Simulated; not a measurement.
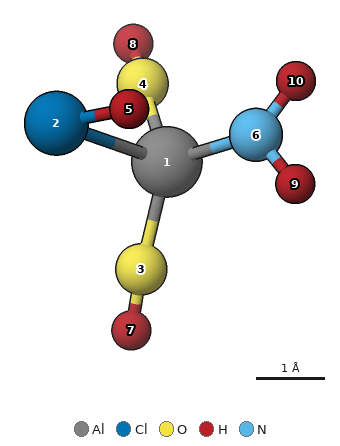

Figure 1. The input geometry (ball-and-stick view, seen at a tilt; atoms are numbered from 1 in the order of the input). Sticks mark near contacts. Bond lengths as drawn: Al–Cl 2.38 Å, Al–N 1.82 Å, Al–O 1.65 Å, Cl–H 1.27 Å, H–N 1.01 Å and H–O 0.94 Å.

# Geometry relaxation of AlNH₅ClO₂

The run: geometry relaxation of AlNH₅ClO₂. Method and program: RKS PBE0-D4/def2-SVP.

The input holds or restrains some coordinates. Figures and captions count atoms from 1; the log counts them from 0 in places.

Input file
```yaml
crystal:
  periodic: [false, false, false]
  atoms:
    - {symbol: Al, position_ang: [-0.157200, -0.300100, 0.312500]}
    - {symbol: Cl, position_ang: [2.167800, 0.177600, 0.100500]}
    - {symbol: O, position_ang: [-0.102000, -1.898200, -0.096200]}
    - {symbol: O, position_ang: [-0.369400, 0.266200, 1.848100]}
    - {symbol: H, position_ang: [1.662000, 0.921900, -0.797700]}
    - {symbol: N, position_ang: [-0.527100, 0.867800, -1.038500]}
    - {symbol: H, position_ang: [-0.187300, -2.818000, -0.279600]}
    - {symbol: H, position_ang: [-0.600400, 0.525100, 2.723600]}
    - {symbol: H, position_ang: [-0.869000, 0.528200, -1.925800]}
    - {symbol: H, position_ang: [-1.017400, 1.729400, -0.846800]}
basis:
  gaussian: {orbitals: def2-SVP}
hamiltonian: {xc: pbe0, dispersion: d4}
relax: {f_tol: 0.04, max_steps: 150, escape_saddle: false, constraints: [{distance: [0, 5]}, {distance: [1, 4]}, {distance: [0, 1]}, {distance: [4, 5]}]}
```

Machine: 4 threads of Arm Neoverse V1, 23 GiB of memory available, shared host.

Command:
```bash
dft run in.yaml --threads 4 --pin off --events-out ev --progress --plain --max-ram 9574MiB
```

The program's output
```
Functional definition: PBE0
  name "PBE0"
  cite "Adamo & Barone, J. Chem. Phys. 110, 6158 (1999) doi:10.1063/1.478522"
  cite "Perdew, Burke & Ernzerhof, Phys. Rev. Lett. 77, 3865 (1996) doi:10.1103/PhysRevLett.77.3865"
  parent pbe
  parameter a = 0.25
  parameter kappa = 0.804
  parameter beta = 0.06672455060314922
  exchange = (1 - a)*pbe_x(kappa = kappa, mu = beta*pi^2/3) + a*exact_x
  correlation = pbe_c(beta = beta)
1045 factors; integrals over basis functions are off by at most 3.3e-4 eV
mean field evaluation 1: about -24751.1228 eV, gradient 8.8e1 eV
mean field evaluation 2: about -24730.7960 eV, gradient 1.3e2 eV
mean field evaluation 4: about -24765.2175 eV, gradient 4.3e0 eV
mean field evaluation 8: about -24765.2786 eV, gradient 3.1e-2 eV
mean field -24765.27855996 eV, -910.1072005697 hartree, gradient 7.8e-5 eV, S^2 0.000000; 0 other end points of the search recorded, 0 dependent functions left out
the calculation of the forces begins
reference -24765.27858971 eV, -910.1072016631 hartree; 29, 29 occupied and 74, 74 virtual orbitals, 1045 factors
relax step   1: F+E_penalty+E_count = -24765.46243975 eV  Δ(F+E_penalty+E_count) = +0.000e0 eV  max|allowed force component| = 6.303e-1 eV/Å  Δτ_max = 0.0000 Å  (24 SCF iters, accepted)
  distance Al 0 - N 5 held at 1.823737 Å   reaction = +4.5898e-1 eV/Å
  distance Cl 1 - H 4 held at 1.271448 Å   reaction = -1.3621e0 eV/Å
  distance Al 0 - Cl 1 held at 2.383016 Å   reaction = -7.5973e-1 eV/Å
  distance H 4 - N 5 held at 2.202969 Å   reaction = +3.0647e-1 eV/Å
these checks for a lower state are left out or cut short: starts, cluster_reference, orbital_swaps, neighbouring_geometries, increment
1045 factors; integrals over basis functions are off by at most 3.2e-4 eV
mean field evaluation 16: about -24765.1328 eV, gradient 8.0e0 eV
mean field -24765.28916465 eV, -910.1075902850 hartree, gradient 2.7e-5 eV, S^2 0.000000; 0 other end points of the search recorded, 0 dependent functions left out
the calculation of the forces begins
reference -24765.28919431 eV, -910.1075913750 hartree; 29, 29 occupied and 74, 74 virtual orbitals, 1045 factors
relax step   2: F+E_penalty+E_count = -24765.47089766 eV  Δ(F+E_penalty+E_count) = -8.458e-3 eV  max|allowed force component| = 3.740e-1 eV/Å  Δτ_max = 0.1040 Å  (27 SCF iters, accepted)
  distance Al 0 - N 5 held at 1.823737 Å   reaction = +1.1264e-1 eV/Å
  distance Cl 1 - H 4 held at 1.271448 Å   reaction = -1.4430e0 eV/Å
  distance Al 0 - Cl 1 held at 2.383016 Å   reaction = -9.7121e-1 eV/Å
  distance H 4 - N 5 held at 2.202969 Å   reaction = +3.9330e-1 eV/Å
these checks for a lower state are left out or cut short: starts, cluster_reference, orbital_swaps, neighbouring_geometries, increment
1045 factors; integrals over basis functions are off by at most 3.3e-4 eV
mean field -24765.31337018 eV, -910.1084798219 hartree, gradient 1.6e-5 eV, S^2 0.000000; 0 other end points of the search recorded, 0 dependent functions left out
the calculation of the forces begins
reference -24765.31340000 eV, -910.1084809175 hartree; 29, 29 occupied and 74, 74 virtual orbitals, 1045 factors
relax step   3: F+E_penalty+E_count = -24765.49547650 eV  Δ(F+E_penalty+E_count) = -2.458e-2 eV  max|allowed force component| = 1.248e-1 eV/Å  Δτ_max = 0.0576 Å  (28 SCF iters, accepted)
  distance Al 0 - N 5 held at 1.823737 Å   reaction = +3.5991e-2 eV/Å
  distance Cl 1 - H 4 held at 1.271448 Å   reaction = -1.3994e0 eV/Å
  distance Al 0 - Cl 1 held at 2.383016 Å   reaction = -9.2222e-1 eV/Å
  distance H 4 - N 5 held at 2.202969 Å   reaction = +3.2960e-1 eV/Å
these checks for a lower state are left out or cut short: starts, cluster_reference, orbital_swaps, neighbouring_geometries, increment
1045 factors; integrals over basis functions are off by at most 3.2e-4 eV
mean field evaluation 32: about -24765.3370 eV, gradient 3.5e-1 eV
mean field -24765.33778220 eV, -910.1093769471 hartree, gradient 1.1e-5 eV, S^2 0.000000; 0 other end points of the search recorded, 0 dependent functions left out
the calculation of the forces begins
reference -24765.33781172 eV, -910.1093780320 hartree; 29, 29 occupied and 74, 74 virtual orbitals, 1045 factors
relax step   4: F+E_penalty+E_count = -24765.51958350 eV  Δ(F+E_penalty+E_count) = -2.411e-2 eV  max|allowed force component| = 3.768e-1 eV/Å  Δτ_max = 0.2000 Å  (29 SCF iters, accepted)
  distance Al 0 - N 5 held at 1.823737 Å   reaction = +1.2165e-1 eV/Å
  distance Cl 1 - H 4 held at 1.271448 Å   reaction = -1.3035e0 eV/Å
  distance Al 0 - Cl 1 held at 2.383016 Å   reaction = -9.3889e-1 eV/Å
  distance H 4 - N 5 held at 2.202969 Å   reaction = +5.7259e-1 eV/Å
these checks for a lower state are left out or cut short: starts, cluster_reference, orbital_swaps, neighbouring_geometries, increment
1045 factors; integrals over basis functions are off by at most 3.3e-4 eV
mean field -24765.45832783 eV, -910.1138069173 hartree, gradient 1.4e-5 eV, S^2 0.000000; 0 other end points of the search recorded, 0 dependent functions left out
the calculation of the forces begins
reference -24765.45835744 eV, -910.1138080052 hartree; 29, 29 occupied and 74, 74 virtual orbitals, 1045 factors
relax step   5: F+E_penalty+E_count = -24765.64021661 eV  Δ(F+E_penalty+E_count) = -1.206e-1 eV  max|allowed force component| = 3.603e-1 eV/Å  Δτ_max = 0.2000 Å  (34 SCF iters, accepted)
  distance Al 0 - N 5 held at 1.823737 Å   reaction = +4.7781e-1 eV/Å
  distance Cl 1 - H 4 held at 1.271448 Å   reaction = -1.4485e0 eV/Å
  distance Al 0 - Cl 1 held at 2.383016 Å   reaction = -9.4388e-1 eV/Å
  distance H 4 - N 5 held at 2.202969 Å   reaction = +5.0334e-1 eV/Å
these checks for a lower state are left out or cut short: starts, cluster_reference, orbital_swaps, neighbouring_geometries, increment
1045 factors; integrals over basis functions are off by at most 3.4e-4 eV
mean field -24765.51966307 eV, -910.1160609457 hartree, gradient 2.2e-5 eV, S^2 0.000000; 0 other end points of the search recorded, 0 dependent functions left out
the calculation of the forces begins
reference -24765.51969264 eV, -910.1160620325 hartree; 29, 29 occupied and 74, 74 virtual orbitals, 1045 factors
relax step   6: F+E_penalty+E_count = -24765.70109389 eV  Δ(F+E_penalty+E_count) = -6.088e-2 eV  max|allowed force component| = 1.065e-1 eV/Å  Δτ_max = 0.1494 Å  (28 SCF iters, accepted)
  distance Al 0 - N 5 held at 1.823737 Å   reaction = +1.7296e-1 eV/Å
  distance Cl 1 - H 4 held at 1.271448 Å   reaction = -1.4276e0 eV/Å
  distance Al 0 - Cl 1 held at 2.383016 Å   reaction = -9.6984e-1 eV/Å
  distance H 4 - N 5 held at 2.202969 Å   reaction = +3.9253e-1 eV/Å
these checks for a lower state are left out or cut short: starts, cluster_reference, orbital_swaps, neighbouring_geometries, increment
1045 factors; integrals over basis functions are off by at most 3.7e-4 eV
mean field -24765.53213987 eV, -910.1165194596 hartree, gradient 1.2e-5 eV, S^2 0.000000; 0 other end points of the search recorded, 0 dependent functions left out
the calculation of the forces begins
reference -24765.53216936 eV, -910.1165205432 hartree; 29, 29 occupied and 74, 74 virtual orbitals, 1045 factors
relax step   7: F+E_penalty+E_count = -24765.71350021 eV  Δ(F+E_penalty+E_count) = -1.241e-2 eV  max|allowed force component| = 7.158e-2 eV/Å  Δτ_max = 0.2000 Å  (28 SCF iters, accepted)
  distance Al 0 - N 5 held at 1.823737 Å   reaction = +1.9991e-1 eV/Å
  distance Cl 1 - H 4 held at 1.271448 Å   reaction = -1.4012e0 eV/Å
  distance Al 0 - Cl 1 held at 2.383016 Å   reaction = -9.6693e-1 eV/Å
  distance H 4 - N 5 held at 2.202969 Å   reaction = +3.8723e-1 eV/Å
these checks for a lower state are left out or cut short: starts, cluster_reference, orbital_swaps, neighbouring_geometries, increment
1045 factors; integrals over basis functions are off by at most 3.7e-4 eV
mean field evaluation 64: about -24765.5342 eV, gradient 1.4e-5 eV
mean field -24765.53422821 eV, -910.1165962046 hartree, gradient 1.4e-5 eV, S^2 0.000000; 0 other end points of the search recorded, 0 dependent functions left out
the calculation of the forces begins
reference -24765.53425769 eV, -910.1165972881 hartree; 29, 29 occupied and 74, 74 virtual orbitals, 1045 factors
relax step   8: F+E_penalty+E_count = -24765.71558885 eV  Δ(F+E_penalty+E_count) = -2.089e-3 eV  max|allowed force component| = 8.009e-3 eV/Å  Δτ_max = 0.0401 Å  (28 SCF iters, accepted)
```

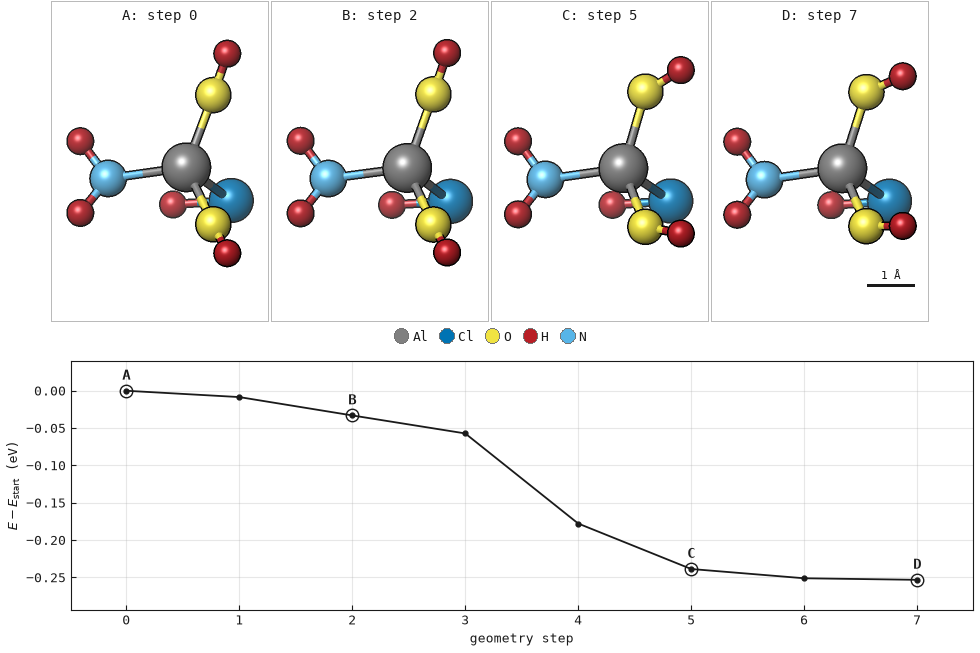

Figure 2. Frames of the restrained relaxation (ball-and-stick view, seen at an oblique angle) above the curves, on which the letters mark them (the first geometry is step 0 here and step 1 in the log).

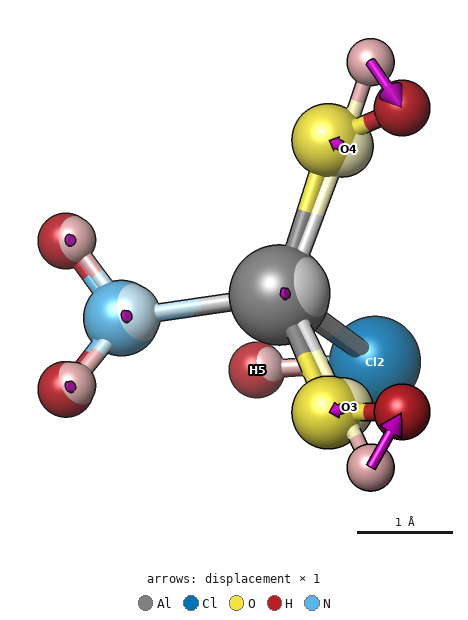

Figure 3. Start (faint) and end (solid) with the displacements as pink arrows, at true length (ball-and-stick view, seen at an oblique angle). The two geometries are laid on each other by the best rigid fit. The energy falls by 0.253 eV in 7 geometry steps. The largest force component goes from 0.63 to 0.008 eV/Å. The largest moves after the best rigid fit, 0.67 Å, are those of H7 and H8. Largest moves by element: H 0.67 Å, O 0.16 Å, N 0.11 Å, Al 0.11 Å, Cl 0.06 Å. Among the contacts that change: Al1–O3 1.650 → 1.711 Å, O3–H7 0.942 → 0.956 Å, N6–H10 1.010 → 1.016 Å. Among the angles that change: Al1–O3–H7 172.3° → 127.1°, Cl2–Al1–O3 98.0° → 101.1°. (Atoms are counted from 1 in the order of the input.)

```
  distance Al 0 - N 5 held at 1.823737 Å   reaction = +1.8862e-1 eV/Å
  distance Cl 1 - H 4 held at 1.271448 Å   reaction = -1.3975e0 eV/Å
  distance Al 0 - Cl 1 held at 2.383016 Å   reaction = -9.5433e-1 eV/Å
  distance H 4 - N 5 held at 2.202969 Å   reaction = +3.8714e-1 eV/Å
1045 factors; integrals over basis functions are off by at most 3.7e-4 eV
mean field -24765.53422821 eV, -910.1165962046 hartree, gradient 1.4e-5 eV, S^2 0.000000; 1 other end points of the search recorded, 0 dependent functions left out
the calculation of the forces begins
reference -24765.53425769 eV, -910.1165972881 hartree; 29, 29 occupied and 74, 74 virtual orbitals, 1045 factors
Total energy: -24765.71561833 eV, -910.1232621688 hartree
Atom 0 at    -0.155371    -0.229177     0.233724 Å, force    -0.971426    -0.059989    -0.066893 eV/Å
Atom 1 at     2.180181     0.212343     0.063369 Å, force     1.480517    -0.643729     0.919968 eV/Å
Atom 2 at    -0.212459    -1.879907    -0.214331 Å, force    -0.003249     0.000326    -0.002244 eV/Å
Atom 3 at    -0.489765     0.365944     1.803100 Å, force    -0.003457     0.001871    -0.001227 eV/Å
Atom 4 at     1.682605     0.959726    -0.836863 Å, force    -0.922810     0.822942    -1.042845 eV/Å
Atom 5 at    -0.502121     0.943462    -1.119310 Å, force     0.426814    -0.121313     0.193889 eV/Å
Atom 6 at    -0.182446    -2.636916     0.368741 Å, force     0.000153    -0.001691    -0.005527 eV/Å
Atom 7 at    -0.492144    -0.131055     2.619748 Å, force    -0.000774     0.005508     0.001244 eV/Å
Atom 8 at    -0.838622     0.586245    -2.008459 Å, force    -0.002990    -0.001106     0.002727 eV/Å
Atom 9 at    -0.989859     1.809235    -0.909619 Å, force    -0.002779    -0.002818     0.000907 eV/Å
Dipole moment:     0.254432    -0.037794     0.077049 e Å
```

Trajectory as extended XYZ (Å, eV, eV/Å), 8 frames, from step=1 to step=8
```
10
Properties=species:S:1:pos:R:3:forces:R:3 step=1 energy=-24765.46244
Al   -0.1572   -0.3001    0.3125   -0.6173   0.3903  -0.5223
Cl    2.1678    0.1776    0.1005    1.5524  -0.5635   0.8408
O    -0.1020   -1.8982   -0.0962   -0.0337  -0.6303  -0.2105
O    -0.3694    0.2662    1.8481   -0.1441   0.2647   0.5937
H     1.6620    0.9219   -0.7977   -0.8950   0.7568  -0.9657
N    -0.5271    0.8678   -1.0385    0.3715  -0.0873   0.1474
H    -0.1873   -2.8180   -0.2796   -0.0542  -0.1628   0.0442
H    -0.6004    0.5251    2.7236   -0.0704  -0.0345   0.1606
H    -0.8690    0.5282   -1.9258   -0.0255  -0.2013  -0.2547
H    -1.0174    1.7294   -0.8468   -0.0837   0.2679   0.1664
10
Properties=species:S:1:pos:R:3:forces:R:3 step=2 energy=-24765.47090
Al   -0.0575   -0.2823    0.3064   -1.2612  -0.0700  -0.0972
Cl    2.2617    0.2133    0.0736    1.3730  -0.6475   0.9096
O    -0.1106   -1.8963   -0.1018    0.1476  -0.3740  -0.1716
O    -0.3783    0.2703    1.8445    0.0734   0.2261   0.3680
H     1.6633    0.9212   -0.7966   -1.0248   0.8739  -1.1138
N    -0.5262    0.8631   -1.0332    0.4711   0.0855  -0.0304
H    -0.2584   -2.8149   -0.2730    0.0130   0.0854   0.1004
H    -0.6690    0.5086    2.7127    0.0365  -0.1055  -0.0708
H    -0.8875    0.5015   -1.9113    0.0898  -0.0695   0.0237
H    -1.0375    1.7152   -0.8211    0.0817  -0.0043   0.0822
10
Properties=species:S:1:pos:R:3:forces:R:3 step=3 energy=-24765.49548
Al   -0.1131   -0.2918    0.3093   -0.9513  -0.1035  -0.0163
Cl    2.2044    0.2091    0.0704    1.4638  -0.6246   0.8967
O    -0.1123   -1.9140   -0.0962    0.0611  -0.0962  -0.1084
O    -0.3817    0.2664    1.8624    0.0338   0.1248   0.0902
H     1.6710    0.9432   -0.8202   -0.9592   0.7770  -0.9970
N    -0.5199    0.8681   -1.0379    0.2983   0.0581  -0.0238
H    -0.2293   -2.8371   -0.2628   -0.0244   0.0387   0.0941
H    -0.6422    0.5047    2.7393   -0.0073  -0.0998  -0.0302
H    -0.8634    0.5180   -1.9279    0.0448  -0.0553   0.0313
H    -1.0135    1.7332   -0.8363    0.0403  -0.0192   0.0635
10
Properties=species:S:1:pos:R:3:forces:R:3 step=4 energy=-24765.51958
Al   -0.1264   -0.2495    0.2602   -0.9027  -0.4404   0.3673
Cl    2.2007    0.2214    0.0561    1.4187  -0.5977   0.8601
O    -0.1180   -1.8898   -0.1098   -0.0046  -0.2698  -0.3399
O    -0.3856    0.2767    1.8362   -0.0825   0.3607   0.2261
H     1.6620    0.9539   -0.8328   -0.9026   0.8106  -1.0264
N    -0.5257    0.9122   -1.0878    0.7728  -0.3692   0.5182
H    -0.2422   -2.8325   -0.0633    0.0100   0.3763   0.1136
H    -0.6298    0.3058    2.7559    0.0748  -0.1475  -0.3572
H    -0.8404    0.5265   -1.9682   -0.1961   0.1720  -0.1510
H    -0.9946    1.7752   -0.8465   -0.1878   0.1050  -0.2108
10
Properties=species:S:1:pos:R:3:forces:R:3 step=5 energy=-24765.64022
Al   -0.1394   -0.2775    0.2899   -1.0025   0.2217  -0.3849
Cl    2.1873    0.1946    0.0845    1.5709  -0.6749   0.9689
O    -0.1825   -1.8771   -0.2987   -0.0286  -0.3342   0.3058
O    -0.4708    0.4527    1.7944   -0.0360  -0.2723   0.3603
H     1.6674    0.9328   -0.8106   -1.0313   0.8122  -1.0466
N    -0.5210    0.8880   -1.0599    0.6751  -0.1795   0.2927
H    -0.1732   -2.7584    0.0789    0.0186   0.3109  -0.0044
H    -0.5354    0.1678    2.7076    0.0599  -0.0239  -0.3037
H    -0.8400    0.5214   -1.9474   -0.1103   0.0435  -0.1181
H    -0.9924    1.7556   -0.8387   -0.1159   0.0964  -0.0701
10
Properties=species:S:1:pos:R:3:forces:R:3 step=6 energy=-24765.70109
Al   -0.1504   -0.2436    0.2505   -1.0295  -0.0550  -0.0806
Cl    2.1868    0.1918    0.0872    1.4821  -0.6587   0.9373
O    -0.2193   -1.8749   -0.2399   -0.0057   0.0190  -0.0679
O    -0.4991    0.3896    1.7945   -0.0112   0.0645  -0.0271
H     1.6774    0.9347   -0.8100   -0.9550   0.8482  -1.0757
N    -0.5062    0.9272   -1.1017    0.4298  -0.0881   0.1570
H    -0.1493   -2.7080    0.2174    0.0142  -0.0083   0.1065
H    -0.4879    0.0295    2.6766    0.0258  -0.1024   0.0221
H    -0.8507    0.5650   -1.9867    0.0229   0.0070   0.0291
H    -1.0015    1.7885   -0.8879    0.0268  -0.0262  -0.0007
10
Properties=species:S:1:pos:R:3:forces:R:3 step=7 energy=-24765.71350
Al   -0.1651   -0.2264    0.2292   -0.9944  -0.0477  -0.0837
Cl    2.1733    0.2043    0.0712    1.4835  -0.6494   0.9259
O    -0.2299   -1.8804   -0.2142    0.0165  -0.0289   0.0686
O    -0.5066    0.3636    1.8015    0.0205  -0.0623   0.0378
H     1.6797    0.9536   -0.8296   -0.9203   0.8317  -1.0521
N    -0.5034    0.9478   -1.1245    0.4273  -0.1259   0.2001
H    -0.1602   -2.6164    0.3948   -0.0136   0.0261  -0.0716
H    -0.4641   -0.1557    2.6052   -0.0185   0.0659  -0.0351
H    -0.8363    0.5931   -2.0162   -0.0011   0.0017   0.0107
H    -0.9872    1.8166   -0.9172    0.0001  -0.0113  -0.0006
10
Properties=species:S:1:pos:R:3:forces:R:3 step=8 energy=-24765.71559
Al   -0.1554   -0.2292    0.2337   -0.9714  -0.0600  -0.0669
Cl    2.1802    0.2123    0.0634    1.4805  -0.6437   0.9200
O    -0.2125   -1.8799   -0.2143   -0.0032   0.0003  -0.0022
O    -0.4898    0.3659    1.8031   -0.0035   0.0019  -0.0012
H     1.6826    0.9597   -0.8369   -0.9228   0.8229  -1.0428
N    -0.5021    0.9435   -1.1193    0.4268  -0.1213   0.1939
H    -0.1824   -2.6369    0.3687    0.0002  -0.0017  -0.0055
H    -0.4921   -0.1311    2.6197   -0.0008   0.0055   0.0012
H    -0.8386    0.5862   -2.0085   -0.0030  -0.0011   0.0027
H    -0.9899    1.8092   -0.9096   -0.0028  -0.0028   0.0009
```

Results in brief

- outcome: converged under the restraints of the input
- total energy: −24765.7156 eV
- mean-field energy: −24765.5343 eV
- dispersion energy: −0.1814 eV
- SCF solution under orbital rotations: stable
- largest force (length of the vector) at the end, held atoms and coordinates included: 1.858 eV/Å
- dipole moment: 1.29 D
- wall time: 15 s (CPU time 50 s)
- peak memory: 0.23 GiB
